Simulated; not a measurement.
# Heat capacity of KI from its phonons

KI (space group Fm3̄m, No. 225), a = 6.818 Å. The phonons behind the curve were computed with LDA from displaced atoms in supercells that cover a 6 × 6 × 6 mesh of wavevectors (a plane-wave cutoff of 420 eV and 6 × 6 × 6 k-points for the unit cell), at the computed lattice constants.

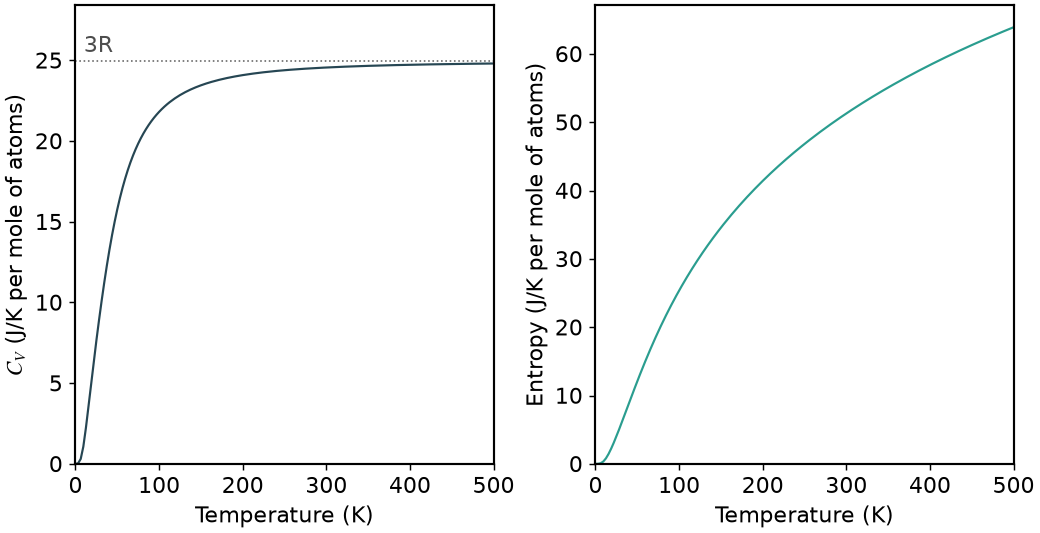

At 300 K the heat capacity is 24.6 J/K per mole of atoms, 98 % of the classical 3R = 24.9. Half of 3R is reached at 38 K and 90 % at 114 K. The highest phonon frequency is 146 cm⁻¹, which corresponds to 210 K: far below that temperature the stiffest modes are hardly excited. The vibrational entropy at 300 K is 51.2 J/K per mole of atoms. The calculation is harmonic and at constant volume, so a measured heat capacity at constant pressure lies somewhat higher at high temperature.

Run time: 1.8 min on 1 × NVIDIA GB200 with 18 threads of Arm Neoverse V2, shared host (finite-displacement phonons and thermal conductivity, LDA, KI, 2 atoms in the unit cell, k-mesh 6×6×6, cutoff 420 eV, q-mesh 6×6×6, third-order supercell 3×3×3, dense mesh 15×15×15).
